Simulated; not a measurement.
**C₃H₅ClOSi: one molecule under many settings**

How do the results and run time of C₃H₅ClOSi respond when the settings are drawn wide?

The runs use an electronic-structure code, Gaussian basis; the settings change from run to run.

### 1 The geometry

An earlier PBE0-D4 in a triple-zeta def2 set relaxation fixed the geometry.

11 atoms, charge 0, spin multiplicity 1.

Atoms are counted from 1 here; the program's logs count them from 0.

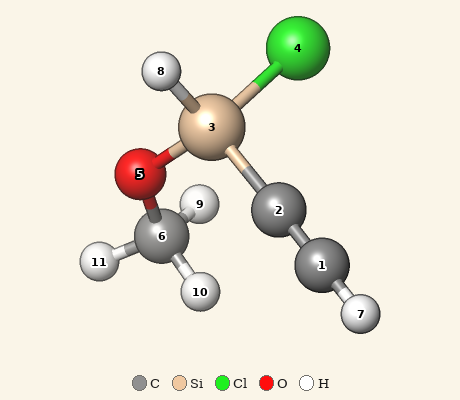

The geometry (carbon grey, silicon light orange, chlorine green, oxygen red, hydrogen white); atoms are numbered from 1 in the order of the file.

As a file:

```
C    -0.9373    0.7430    2.3776
C    -0.1267    0.3037    1.6004
Si    1.1076   -0.3285    0.4228
Cl    1.0018   -2.3763    0.4909
O     0.8105    0.2149   -1.0749
C    -0.4137    0.0659   -1.7663
H    -1.6526    1.1282    3.0683
H     2.4708    0.0925    0.7774
H    -0.6001   -0.9851   -2.0054
H    -1.2507    0.4513   -1.1756
H    -0.3443    0.6334   -2.6946
```

### 2 CCSD/ANO-RCC-VTZP

This run has correlated electrons set to all.

in.yaml reads:

```yaml
crystal:
  periodic: [false, false, false]
  atoms:
    - {symbol: C, position_ang: [-0.937285, 0.743006, 2.377566]}
    - {symbol: C, position_ang: [-0.126747, 0.303682, 1.600352]}
    - {symbol: Si, position_ang: [1.107561, -0.328452, 0.422793]}
    - {symbol: Cl, position_ang: [1.001809, -2.376292, 0.490917]}
    - {symbol: O, position_ang: [0.810508, 0.214946, -1.074913]}
    - {symbol: C, position_ang: [-0.413669, 0.065896, -1.766271]}
    - {symbol: H, position_ang: [-1.652603, 1.128152, 3.068273]}
    - {symbol: H, position_ang: [2.470804, 0.092468, 0.777414]}
    - {symbol: H, position_ang: [-0.600121, -0.985091, -2.005366]}
    - {symbol: H, position_ang: [-1.250662, 0.451332, -1.175588]}
    - {symbol: H, position_ang: [-0.344296, 0.633354, -2.694576]}
basis:
  gaussian: {orbitals: ANO-RCC-VTZP}
hamiltonian: {xc: {name: HF}}
correlation: {method: ccsd, electrons: all}
```

Run with:

```bash
$ dft run in.yaml --threads 2 --pin off --events-out ev --progress --plain --max-ram 32768MiB --backend cuda --devices 0, --max-vram 18GiB
```

What it wrote:

```text
Functional definition: HF
  name "HF"
  cite "Fock, Z. Phys. 61, 126 (1930) doi:10.1007/BF01340294"
  parent pbe
  exchange = exact_x
  correlation = 0
1521 factors; integrals over basis functions are off by at most 1.1e-3 eV
mean field evaluation 1: about -25631.5600 eV, gradient 4.0e1 eV
mean field evaluation 2: about -25631.7495 eV, gradient 4.0e1 eV
mean field evaluation 4: about -25635.4057 eV, gradient 4.9e0 eV
mean field evaluation 8: about -25635.4734 eV, gradient 2.8e-4 eV
mean field evaluation 16: about -25635.1873 eV, gradient 4.9e0 eV
mean field -25635.47338045 eV, -942.0862703835 hartree, gradient 1.8e-6 eV, S^2 0.000000; 0 other end points of the search recorded, 0 dependent functions left out
reference -25635.47338045 eV, -942.0862703835 hartree; 31, 31 occupied and 227, 227 virtual orbitals, 1521 factors
second order -30.62936741 eV of doubles, -0.00000000 eV of singles
cycle   1  -30.87336711 eV  change   -2.4e-1 eV  update   1.2e-1
cycle   2  -31.62422216 eV  change   -7.5e-1 eV  update   3.6e-2
cycle   3  -31.78862952 eV  change   -1.6e-1 eV  update   1.7e-2
cycle   4  -31.77903635 eV  change    9.6e-3 eV  update   4.7e-3
cycle   5  -31.77873760 eV  change    3.0e-4 eV  update   2.2e-3
cycle   6  -31.78089682 eV  change   -2.2e-3 eV  update   6.2e-4
cycle   7  -31.78103085 eV  change   -1.3e-4 eV  update   2.5e-4
cycle   8  -31.78098424 eV  change    4.7e-5 eV  update   6.8e-5
Total energy: -25667.25436469 eV, -943.2542000125 hartree
Relativity: scalar
```

Run time: 18 s. Hardware: 1 × H100 (card shared with other runs) with 2 threads of AMD EPYC 7R13, shared host; peak host memory 0.9 GiB.

T1 0.009.

### 3 wB97/cc-pVDZ

Set apart from the defaults: atoms shaken by 0.03 Å, density fitting with def2-universal-jkfit, finite nuclei, high accuracy.

in.yaml reads:

```yaml
crystal:
  periodic: [false, false, false]
  atoms:
    - {symbol: C, position_ang: [-0.955277, 0.725572, 2.420581]}
    - {symbol: C, position_ang: [-0.090700, 0.290964, 1.594134]}
    - {symbol: Si, position_ang: [1.150440, -0.313160, 0.446283]}
    - {symbol: Cl, position_ang: [0.992141, -2.350479, 0.511749]}
    - {symbol: O, position_ang: [0.802172, 0.219663, -1.075130]}
    - {symbol: C, position_ang: [-0.417846, 0.087007, -1.746318]}
    - {symbol: H, position_ang: [-1.637460, 1.144154, 3.068291]}
    - {symbol: H, position_ang: [2.512578, 0.070952, 0.776820]}
    - {symbol: H, position_ang: [-0.602797, -0.989029, -1.972017]}
    - {symbol: H, position_ang: [-1.283281, 0.408024, -1.148071]}
    - {symbol: H, position_ang: [-0.290667, 0.570853, -2.663966]}
basis:
  gaussian: {orbitals: cc-pVDZ, fitting: {mean_field: def2-universal-jkfit}, nuclear_model: gaussian}
hamiltonian: {xc: {name: wB97}}
accuracy: high
output: {forces: true}
```

Run with:

```bash
$ dft run in.yaml --threads 2 --pin off --events-out ev --progress --plain --max-ram 32768MiB --backend cpu
```

What it wrote:

```text
Functional definition: wB97
  name "wB97"
  cite "Chai & Head-Gordon, J. Chem. Phys. 128, 084106 (2008) doi:10.1063/1.2834918"
  cite "Becke, J. Chem. Phys. 107, 8554 (1997) doi:10.1063/1.475007"
  parameter omega = 0.4/bohr
  parameter cx1 = 1.13116
  parameter cx2 = -2.74915
  parameter cx3 = 12.0900
  parameter cx4 = -5.71642
  parameter css1 = -2.55352
  parameter css2 = 11.8926
  parameter css3 = -26.9452
  parameter css4 = 17.0927
  parameter cos1 = 3.99051
  parameter cos2 = -17.0066
  parameter cos3 = 1.07292
  parameter cos4 = 8.88211
  # The coefficients of nought are those of the uniform gas.
  exchange = spin_sum(e_x_unif_sr(omega)*poly(b97_u_x, 1, cx1, cx2, cx3, cx4)) + exact_x_lr(omega)
  correlation = spin_sum(e_c_pw_same_spin*poly(b97_u_same, 1, css1, css2, css3, css4))
      + integral(e_c_pw_opposite_spin*poly(b97_u_opposite, 1, cos1, cos2, cos3, cos4))
648 factors; integrals over basis functions are off by at most 3.0e-1 eV
648 factors; integrals over basis functions are off by at most 3.5e-6 eV
mean field evaluation 1: about -25635.2869 eV, gradient 4.0e1 eV
mean field evaluation 2: about -25636.3673 eV, gradient 3.6e1 eV
mean field evaluation 4: about -25638.6695 eV, gradient 1.4e0 eV
mean field evaluation 8: about -25638.6840 eV, gradient 5.8e-2 eV
mean field evaluation 16: about -25638.6840 eV, gradient 4.1e-5 eV
mean field -25638.68404223 eV, -942.2042600276 hartree, gradient 4.9e-8 eV, S^2 0.000000; 0 other end points of the search recorded, 0 dependent functions left out
the calculation of the forces begins
reference -25638.68404120 eV, -942.2042599900 hartree; 31, 31 occupied and 86, 86 virtual orbitals, 648 factors
Total energy: -25638.68404120 eV, -942.2042599900 hartree
Atom 0 at    -0.955277     0.725572     2.420581 Å, force     5.203389    -2.558694    -4.987588 eV/Å
Atom 1 at    -0.090700     0.290964     1.594134 Å, force    -4.350584     2.275357     4.333119 eV/Å
Atom 2 at     1.150440    -0.313160     0.446283 Å, force     0.045253    -0.225067    -0.523089 eV/Å
Atom 3 at     0.992141    -2.350479     0.511749 Å, force     0.040741    -0.712875    -0.011145 eV/Å
Atom 4 at     0.802172     0.219663    -1.075130 Å, force     0.798656     0.425961     0.211002 eV/Å
Atom 5 at    -0.417846     0.087007    -1.746318 Å, force    -0.401444    -2.203253     1.287462 eV/Å
Atom 6 at    -1.637460     1.144154     3.068291 Å, force    -1.555969     0.809409     1.469458 eV/Å
Atom 7 at     2.512578     0.070952     0.776820 Å, force     0.480804     0.210694     0.090916 eV/Å
Atom 8 at    -0.602797    -0.989029    -1.972017 Å, force     0.025918     0.183137     0.000076 eV/Å
Atom 9 at    -1.283281     0.408024    -1.148071 Å, force    -0.041292     0.498076    -0.037286 eV/Å
Atom 10 at    -0.290667     0.570853    -2.663966 Å, force    -0.245473     1.297254    -1.832925 eV/Å
Dipole moment:    -0.288693     0.307406     0.064168 e Å
```

Run time: 31 s. Hardware: 2 threads of AMD EPYC 7R13, shared host; peak memory 0.51 GiB.

Largest force 7.648 eV/Å, dipole 2.05 D.

### 4 wB97M-V/cc-pVTZ

This run has high accuracy.

in.yaml reads:

```yaml
crystal:
  periodic: [false, false, false]
  atoms:
    - {symbol: C, position_ang: [-0.937285, 0.743006, 2.377566]}
    - {symbol: C, position_ang: [-0.126747, 0.303682, 1.600352]}
    - {symbol: Si, position_ang: [1.107561, -0.328452, 0.422793]}
    - {symbol: Cl, position_ang: [1.001809, -2.376292, 0.490917]}
    - {symbol: O, position_ang: [0.810508, 0.214946, -1.074913]}
    - {symbol: C, position_ang: [-0.413669, 0.065896, -1.766271]}
    - {symbol: H, position_ang: [-1.652603, 1.128152, 3.068273]}
    - {symbol: H, position_ang: [2.470804, 0.092468, 0.777414]}
    - {symbol: H, position_ang: [-0.600121, -0.985091, -2.005366]}
    - {symbol: H, position_ang: [-1.250662, 0.451332, -1.175588]}
    - {symbol: H, position_ang: [-0.344296, 0.633354, -2.694576]}
basis:
  gaussian: {orbitals: cc-pVTZ}
hamiltonian: {xc: {name: wB97M-V}}
accuracy: high
```

Launched as before.

What it wrote:

```text
Functional definition: wB97M-V
  name "wB97M-V"
  cite "Mardirossian & Head-Gordon, J. Chem. Phys. 144, 214110 (2016) doi:10.1063/1.4952647"
  cite "Becke, J. Chem. Phys. 107, 8554 (1997) doi:10.1063/1.475007"
  cite "Vydrov & Van Voorhis, J. Chem. Phys. 133, 244103 (2010) doi:10.1063/1.3521275"
  # Of w^i u^j: cxij and so on, Table III.
  parameter omega = 0.3/bohr
  parameter cx = 0.15
  parameter cx01 = 1.007
  parameter cx10 = 0.259
  parameter css00 = 0.443
  parameter css04 = -1.437
  parameter css10 = -4.535
  parameter css20 = -3.390
  parameter css43 = 4.278
  parameter cos00 = 1.000
  parameter cos10 = 1.358
  parameter cos20 = 2.924
  parameter cos21 = -8.812
  parameter cos60 = -1.390
  parameter cos61 = 9.142
  parameter b = 6.0
  parameter c = 0.01
  gx(w, u) = 1 - cx + cx01*u + cx10*w
  gss(w, u) = css00 + css04*u^4 + css10*w + css20*w^2 + css43*w^4*u^3
  gos(w, u) = cos00 + cos10*w + (cos20 + cos21*u)*w^2 + (cos60 + cos61*u)*w^6
  exchange = spin_sum(e_x_unif_sr(omega)*gx(b97_w, b97_u_x)) + cx*exact_x_sr(omega) + exact_x_lr(omega)
  correlation = spin_sum(e_c_pw_mod_same_spin*gss(b97_w, b97_u_same))
      + integral(e_c_pw_mod_opposite_spin*gos(b97_w_opposite, b97_u_opposite)) + vv10(b, c)
4450 factors; integrals over basis functions are off by at most 6.3e-9 eV
563 factors; integrals over basis functions are off by at most 2.4e-9 eV
mean field evaluation 1: about -25635.0605 eV, gradient 5.1e1 eV
mean field evaluation 2: about -25636.4075 eV, gradient 4.7e1 eV
mean field evaluation 4: about -25640.1081 eV, gradient 1.9e0 eV
mean field evaluation 8: about -25640.2681 eV, gradient 2.6e-1 eV
mean field evaluation 16: about -25640.2683 eV, gradient 2.7e-4 eV
mean field -25640.26830082 eV, -942.2624804569 hartree, gradient 7.6e-8 eV, S^2 0.000000; 0 other end points of the search recorded, 0 dependent functions left out
reference -25640.26830622 eV, -942.2624806557 hartree; 31, 31 occupied and 227, 227 virtual orbitals, 4450 factors
Total energy: -25640.26830622 eV, -942.2624806557 hartree
```

It took 2.6 min on 2 threads of AMD EPYC 7R13, shared host; peak memory 2.5 GiB.

### 5 PBEsol/cc-pVDZ

Set apart from the defaults: D3(BJ) dispersion.

Changes to in.yaml since step 4:

```diff
@@ -15,4 +15,4 @@
 basis:
-  gaussian: {orbitals: cc-pVTZ}
-hamiltonian: {xc: {name: wB97M-V}}
-accuracy: high
+  gaussian: {orbitals: cc-pVDZ}
+hamiltonian: {xc: {name: PBEsol}, dispersion: d3bj}
+output: {forces: true}
```

Same command.

What it wrote:

```text
Functional definition: PBEsol
  name "PBEsol"
  cite "Perdew et al., Phys. Rev. Lett. 100, 136406 (2008) doi:10.1103/PhysRevLett.100.136406"
  cite "Perdew, Burke & Ernzerhof, Phys. Rev. Lett. 77, 3865 (1996) doi:10.1103/PhysRevLett.77.3865"
  parent pbesol
  exchange = pbesol_x
  correlation = pbesol_c
1467 factors; their error is unknown
mean field evaluation 1: about -25561.2405 eV, gradient 6.2e1 eV
mean field evaluation 2: about -25542.1183 eV, gradient 1.1e2 eV
mean field evaluation 4: about -25570.7071 eV, gradient 6.5e0 eV
mean field evaluation 8: about -25570.7973 eV, gradient 8.3e-2 eV
mean field evaluation 16: about -25570.7391 eV, gradient 8.1e-5 eV
mean field -25570.73912391 eV, -939.7073303343 hartree, gradient 8.1e-5 eV, S^2 0.000000; 0 other end points of the search recorded, 0 dependent functions left out
the calculation of the forces begins
reference -25570.73916146 eV, -939.7073317143 hartree; 31, 31 occupied and 86, 86 virtual orbitals, 1467 factors
Total energy: -25570.86014630 eV, -939.7117778249 hartree
Atom 0 at    -0.937285     0.743006     2.377566 Å, force    -1.215371     0.666861     1.160795 eV/Å
Atom 1 at    -0.126747     0.303682     1.600352 Å, force     1.393799    -0.786499    -1.338673 eV/Å
Atom 2 at     1.107561    -0.328452     0.422793 Å, force     0.102745    -0.119022     1.203128 eV/Å
Atom 3 at     1.001809    -2.376292     0.490917 Å, force    -0.039010    -0.757486     0.022097 eV/Å
Atom 4 at     0.810508     0.214946    -1.074913 Å, force     0.069124     0.630818    -1.440744 eV/Å
Atom 5 at    -0.413669     0.065896    -1.766271 Å, force     0.338772     0.027328     0.253250 eV/Å
Atom 6 at    -1.652603     1.128152     3.068273 Å, force    -0.470185     0.253161     0.450087 eV/Å
Atom 7 at     2.470804     0.092468     0.777414 Å, force     0.475526     0.160190     0.073677 eV/Å
Atom 8 at    -0.600121    -0.985091    -2.005366 Å, force    -0.144905    -0.637540    -0.159639 eV/Å
Atom 9 at    -1.250662     0.451332    -1.175588 Å, force    -0.541764     0.223384     0.344430 eV/Å
Atom 10 at    -0.344296     0.633354    -2.694576 Å, force     0.031268     0.338806    -0.568409 eV/Å
Dipole moment:    -0.329489     0.256948    -0.010903 e Å
```

Wall time 13 s (2 threads of AMD EPYC 7R13, shared host).

Largest force 2.086 eV/Å, dipole 2.01 D.

### 6 rPW86-PBE/aug-cc-pVTZ

Set apart from the defaults: atoms shaken by 0.15 Å, finite nuclei, a point charge of 0.50 e beside it, high accuracy.

in.yaml reads:

```yaml
crystal:
  periodic: [false, false, false]
  atoms:
    - {symbol: C, position_ang: [-0.720193, 0.657251, 2.299181]}
    - {symbol: C, position_ang: [-0.145829, 0.282660, 1.593168]}
    - {symbol: Si, position_ang: [1.013496, -0.410184, 0.577225]}
    - {symbol: Cl, position_ang: [1.097938, -2.488466, 0.313452]}
    - {symbol: O, position_ang: [0.945749, 0.358020, -1.007172]}
    - {symbol: C, position_ang: [-0.417679, 0.022934, -1.888423]}
    - {symbol: H, position_ang: [-1.768137, 1.334873, 3.061639]}
    - {symbol: H, position_ang: [2.318371, 0.018024, 0.883849]}
    - {symbol: H, position_ang: [-0.665406, -1.085048, -1.804531]}
    - {symbol: H, position_ang: [-1.435176, 0.558108, -0.909517]}
    - {symbol: H, position_ang: [-0.136001, 0.686559, -2.728908]}
basis:
  gaussian: {orbitals: aug-cc-pVTZ, nuclear_model: gaussian, point_charges: [{charge: 0.50, position_ang: [6.239, 0.716, 0.140]}]}
hamiltonian: {xc: {name: rPW86-PBE}}
accuracy: high
```

Run with:

```bash
$ dft run in.yaml --threads 2 --pin off --events-out ev --progress --plain --max-ram 32768MiB --backend cuda --devices 0, --max-vram 18GiB
```

What it wrote:

```text
Functional definition: rPW86-PBE
  name "rPW86-PBE"
  cite "Murray, Lee & Langreth, J. Chem. Theory Comput. 5, 2754 (2009) doi:10.1021/ct900365q"
  cite "Perdew, Burke & Ernzerhof, Phys. Rev. Lett. 77, 3865 (1996) doi:10.1103/PhysRevLett.77.3865"
  parent pbe
  exchange = rpw86_x
  correlation = pbe_c
6044 factors; integrals over basis functions are off by at most 3.7e-9 eV
mean field evaluation 1: about -25639.5713 eV, gradient 1.1e2 eV
mean field evaluation 2: about -25452.3350 eV, gradient 2.5e2 eV
mean field evaluation 4: about -25659.7097 eV, gradient 4.9e1 eV
mean field evaluation 8: about -25664.3576 eV, gradient 7.4e-1 eV
mean field evaluation 16: about -25664.3591 eV, gradient 1.5e-3 eV
mean field -25664.35909075 eV, -943.1478006575 hartree, gradient 9.7e-8 eV, S^2 0.000000; 0 other end points of the search recorded, 0 dependent functions left out
reference -25664.35911337 eV, -943.1478014890 hartree; 31, 31 occupied and 368, 368 virtual orbitals, 6044 factors
Total energy: -25664.35911337 eV, -943.1478014890 hartree
```

Wall time 46 s (1 × H100 (card shared with other runs) with 2 threads of AMD EPYC 7R13, shared host); peak host memory 1.6 GiB.

### 7 SVWN5/def2-SVP

This run has multiplicity 3.

in.yaml reads:

```yaml
crystal:
  periodic: [false, false, false]
  atoms:
    - {symbol: C, position_ang: [-0.937285, 0.743006, 2.377566]}
    - {symbol: C, position_ang: [-0.126747, 0.303682, 1.600352]}
    - {symbol: Si, position_ang: [1.107561, -0.328452, 0.422793]}
    - {symbol: Cl, position_ang: [1.001809, -2.376292, 0.490917]}
    - {symbol: O, position_ang: [0.810508, 0.214946, -1.074913]}
    - {symbol: C, position_ang: [-0.413669, 0.065896, -1.766271]}
    - {symbol: H, position_ang: [-1.652603, 1.128152, 3.068273]}
    - {symbol: H, position_ang: [2.470804, 0.092468, 0.777414]}
    - {symbol: H, position_ang: [-0.600121, -0.985091, -2.005366]}
    - {symbol: H, position_ang: [-1.250662, 0.451332, -1.175588]}
    - {symbol: H, position_ang: [-0.344296, 0.633354, -2.694576]}
basis:
  gaussian: {orbitals: def2-SVP}
magnetization: {spin_polarized: true, initial_magnetization: 2}
hamiltonian: {xc: {name: SVWN5}}
```

Run with:

```bash
$ dft run in.yaml --threads 2 --pin off --events-out ev --progress --plain --max-ram 32768MiB --backend cpu
```

What it wrote:

```text
Functional definition: SVWN5
  name "SVWN5"
  cite "Dirac, Proc. Camb. Phil. Soc. 26, 376 (1930) doi:10.1017/S0305004100016108"
  cite "Slater, Phys. Rev. 81, 385 (1951) doi:10.1103/PhysRev.81.385"
  cite "Vosko, Wilk & Nusair, Can. J. Phys. 58, 1200 (1980) doi:10.1139/p80-159"
  exchange = slater_x
  correlation = vwn5_c
1298 factors; their error is unknown
mean field evaluation 1: about -25485.2089 eV, gradient 5.9e1 eV
mean field evaluation 2: about -25305.0342 eV, gradient 1.6e2 eV
mean field evaluation 4: about -25482.2310 eV, gradient 6.2e1 eV
mean field evaluation 8: about -25508.3690 eV, gradient 1.7e0 eV
mean field evaluation 16: about -25508.3255 eV, gradient 6.6e-2 eV
mean field evaluation 32: about -25508.3281 eV, gradient 9.1e-5 eV
mean field evaluation 64: about -25508.3277 eV, gradient 7.7e-2 eV
mean field evaluation 96: about -25508.3237 eV, gradient 2.0e-1 eV
mean field -25508.32812634 eV, -937.4137684772 hartree, gradient 9.6e-6 eV, S^2 2.002472; 8 other end points of the search recorded, 0 dependent functions left out
reference -25508.32816013 eV, -937.4137697188 hartree; 32, 30 occupied and 85, 87 virtual orbitals, 1298 factors
Total energy: -25508.32816013 eV, -937.4137697188 hartree
```

It took 38 s on 2 threads of AMD EPYC 7R13, shared host; peak memory 0.27 GiB.

⟨S²⟩ 2.002.

### 8 PBE/def2-TZVPP

Options: charge +1, multiplicity 2, density fitting with cc-pVTZ-jkfit, D4 dispersion.

Changes to in.yaml since step 7:

```diff
@@ -15,4 +15,6 @@
 basis:
-  gaussian: {orbitals: def2-SVP}
-magnetization: {spin_polarized: true, initial_magnetization: 2}
-hamiltonian: {xc: {name: SVWN5}}
+  gaussian: {orbitals: def2-TZVPP, fitting: {mean_field: cc-pVTZ-jkfit}}
+total_charge: 1
+magnetization: {spin_polarized: true, initial_magnetization: 1}
+hamiltonian: {xc: {name: PBE}, dispersion: d4}
+output: {forces: true}
```

Run with:

```bash
$ dft run in.yaml --threads 2 --pin off --events-out ev --progress --plain --max-ram 32768MiB --backend cuda --devices 0, --max-vram 18GiB
```

What it wrote:

```text
Functional definition: PBE
  name "PBE"
  cite "Perdew, Burke & Ernzerhof, Phys. Rev. Lett. 77, 3865 (1996) doi:10.1103/PhysRevLett.77.3865"
  parent pbe
  parameter kappa = 0.804
  parameter beta = 0.06672455060314922
  exchange = pbe_x(kappa = kappa, mu = beta*pi^2/3)
  correlation = pbe_c(beta = beta)
708 factors; integrals over basis functions are off by at most 1.4e0 eV
mean field evaluation 1: about -25591.9251 eV, gradient 7.4e1 eV
mean field evaluation 2: about -25385.5830 eV, gradient 1.9e2 eV
mean field evaluation 4: about -25601.0237 eV, gradient 6.1e1 eV
mean field evaluation 8: about -25617.5792 eV, gradient 4.7e0 eV
mean field evaluation 16: about -25617.7300 eV, gradient 2.2e-2 eV
mean field evaluation 32: about -25616.6043 eV, gradient 1.1e1 eV
mean field evaluation 64: about -25617.6206 eV, gradient 3.8e0 eV
mean field -25617.73002240 eV, -941.4342140020 hartree, gradient 7.7e-6 eV, S^2 0.752459; 10 other end points of the search recorded, 0 dependent functions left out
the calculation of the forces begins
reference -25617.73006733 eV, -941.4342156531 hartree; 31, 30 occupied and 247, 248 virtual orbitals, 708 factors
Total energy: -25617.98366217 eV, -941.4435350918 hartree
Atom 0 at    -0.937285     0.743006     2.377566 Å, force    -1.504492     0.807994     1.462415 eV/Å
Atom 1 at    -0.126747     0.303682     1.600352 Å, force     1.551883    -0.975371    -1.770923 eV/Å
Atom 2 at     1.107561    -0.328452     0.422793 Å, force     1.061743    -0.413823     1.726440 eV/Å
Atom 3 at     1.001809    -2.376292     0.490917 Å, force    -0.171413    -0.038278    -0.074232 eV/Å
Atom 4 at     0.810508     0.214946    -1.074913 Å, force    -0.506280     0.206738    -1.193481 eV/Å
Atom 5 at    -0.413669     0.065896    -1.766271 Å, force     0.095430     0.705592    -0.586542 eV/Å
Atom 6 at    -1.652603     1.128152     3.068273 Å, force    -0.281196     0.162670     0.302226 eV/Å
Atom 7 at     2.470804     0.092468     0.777414 Å, force     0.030584     0.061896    -0.020268 eV/Å
Atom 8 at    -0.600121    -0.985091    -2.005366 Å, force    -0.090687    -0.447763     0.044262 eV/Å
Atom 9 at    -1.250662     0.451332    -1.175588 Å, force    -0.262451    -0.102125     0.288709 eV/Å
Atom 10 at    -0.344296     0.633354    -2.694576 Å, force     0.076880     0.032469    -0.178607 eV/Å
Dipole moment:    -0.641374     0.482604     0.139155 e Å
```

Wall time 20 s (1 × H100 (card shared with other runs) with 2 threads of AMD EPYC 7R13, shared host); peak host memory 0.81 GiB.

Largest force 2.549 eV/Å, ⟨S²⟩ 0.752.

[end of part 1 of 2]
